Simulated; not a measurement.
A series of runs on TiO2 (Anatase).

```xyz
6
Lattice="-1.8921 1.8921 4.7573 1.8921 -1.8921 4.7573 1.8921 1.8921 -4.7573" Properties=species:S:1:pos:R:3 pbc="T T T"
Ti    0.0000    0.0000    0.0000
Ti    0.0000    1.8921    2.3786
O     0.0000    0.0000    1.9800
O     0.0000    1.8921    4.3586
O     0.0000    1.8921    0.3987
O     0.0000    0.0000    7.5346
```

The cell and positions come from the Crystallography Open Database and are kept as given unless a step says otherwise. PAW set soft_2, made with PBE.

Gaps on one mesh (6×6×6 mesh, 284 empty bands, screening to 150 eV) as the start is changed. Program: an electronic-structure code.

```tsv
run	exact-exchange fraction	start gap (eV)	G0W0 gap (eV)
PBE	0	2.167	3.621
PBE with 10 % exact exchange	0.1	3.022	3.900
PBE with 15 % exact exchange	0.15	3.471	4.030
PBE with 20 % exact exchange	0.2	3.932	4.155
PBE with 90 % exact exchange	0.9	11.507	5.600
```

**Question.** Fit the last column against the exact-exchange fraction by a straight line and predict the withheld run, PBE with 40 % exact exchange (exact-exchange fraction = 0.4). How good is the prediction?

Least squares: the means are x = 0.27 and y = 4.261 eV; Σ(x − x̄)(y − ȳ) = 1.113 and Σ(x − x̄)² = 0.518, so the slope is 2.149.

G0W0: 3.681 +2.1491 x eV, with an r.m.s. residual of 0.036 eV. It predicts 4.541 eV; the run gave 4.615 eV, a miss of +0.074 eV, 4 % of the range of the series. The prediction is good.

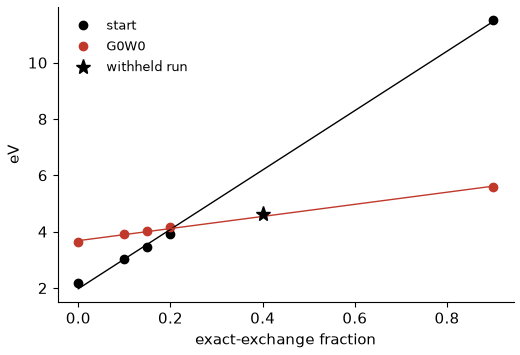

The fit and the withheld run.

The start's gap rises by 10.54 eV per unit and the G0W0 gap by 2.15 eV, 20 % of it: G0W0 removes part of the dependence on its start, not all.

Limits: not at the basis limit.

Measured cost of this study's runs, whether or not they are used above (G0W0, TiO2, 6 atoms, k-mesh 6×6×6, cutoff 420 eV, 284 empty bands, screening cutoff 150 eV, contour deformation), all on 1 × NVIDIA H100 80GB HBM3 (shared by up to 3 runs) with 3 threads of AMD EPYC 7R13 (Zen 3), shared host:

| level | runs | wall time |
| --- | --- | --- |
| PBE | 1 | 62 s |
| PBEh | 5 | 58 s to 2 min each |

[Paths, hosts, dates, memory and timing lines, banners, echoed tables and standing remarks are left out of the program output.]

[Logs are printed without paths, hosts, clocks, repeated set-up lines and the standing remarks that a program may print on its own settings, such as how far it seeks lower states.]

[Runs of the session that timed out or met a known fault of the program may be left out.]

[Cells called generated may have been cut or substituted from an entry of the Crystallography Open Database or the Materials Project.]

[Hosts, paths, dates, database ids (printed as entryN), source tags and the programs' standing remarks are cut or masked in the printed files.]
